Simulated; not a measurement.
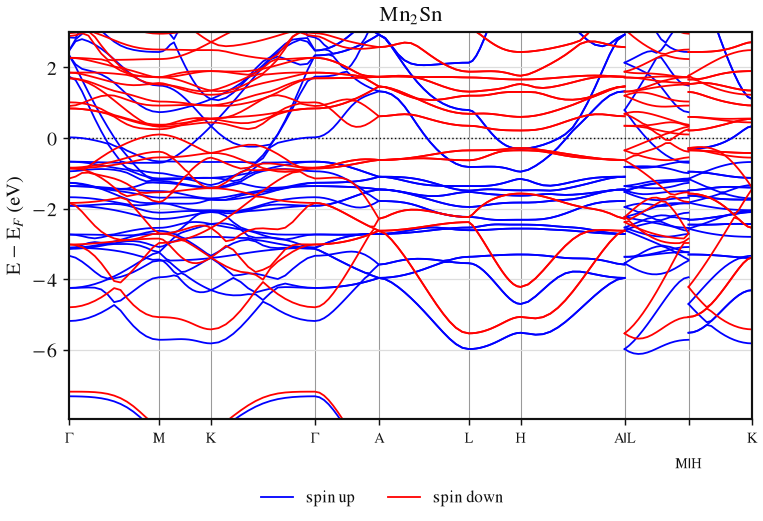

Band structure. Energies are counted from the Fermi level.

Which Bravais lattice do the labels of the path belong to?

Answer. A hexagonal (primitive) lattice: the path Γ–M–K–Γ–A–L–H–A|L–M|H–K runs through the special points of its Brillouin zone.

This input was run:

```
crystal:
  lattice:
    - [4.5019935646, 0.0, 0.0]
    - [-2.2509967823, 3.8988407946, 0.0]
    - [0.0, 0.0, 5.4896332067]
  atoms:
    - { symbol: Mn, position: [0.0, 0.0, 0.0], spin: 3.48 }
    - { symbol: Mn, position: [0.0, 0.0, 0.5], spin: 3.48 }
    - { symbol: Mn, position: [0.3333333333, 0.6666666667, 0.75], spin: 3.2 }
    - { symbol: Mn, position: [0.6666666667, 0.3333333333, 0.25], spin: 3.2 }
    - { symbol: Sn, position: [0.3333333333, 0.6666666667, 0.25] }
    - { symbol: Sn, position: [0.6666666667, 0.3333333333, 0.75] }
basis:
  ecutwfc: 420
kpoints:
  mp_grid: { grid: [12, 12, 8] }
  band_path:
    path:
      - [[0.0, 0.0, 0.0], [0.5, 0.0, 0.0], [0.33333333, 0.33333333, 0.0], [0.0, 0.0, 0.0], [0.0, 0.0, 0.5], [0.5, 0.0, 0.5], [0.33333333, 0.33333333, 0.5], [0.0, 0.0, 0.5]]
      - [[0.5, 0.0, 0.5], [0.5, 0.0, 0.0]]
      - [[0.33333333, 0.33333333, 0.5], [0.33333333, 0.33333333, 0.0]]
    npoints: 14
hamiltonian:
  xc: pbe
scf:
  occupations: { method: gaussian, width: 0.1 }
  n_extra_bands: 15
output:
  forces: true
  stress: true
  eigenvalues: true
  populations: true
  dos: { projected: true, de: 0.02, nscf_kmesh: { grid: [15, 15, 10] } }
  bader: true
  write_density: true
  write_potential: true
  elf: true
  volumetric_format: npy
magnetization:
  spin_polarized: true
checkpoint:
  read: start.run
  write: ck
  compress: false
  write_wavefunctions: false
  write_every: 100000
```

Command:
```bash
dft run input.yaml --threads 1 --pin off --max-ram 2560MiB --backend cpu --events-out ev --progress --plain --runs-dir out
```

Does this material conduct, going by its bands?

Answer. A metal: 4 spin-up and 1 spin-down bands cross the Fermi level along this path.

A lower state was found for this cell.

The calculation behind this (6 atoms in its input, 2 SCF iterations) took 3.8 min of wall time on one thread of Arm Neoverse V1, with a peak memory of 0.97 GiB. The host was shared, so the time is rough. The program was a development build.
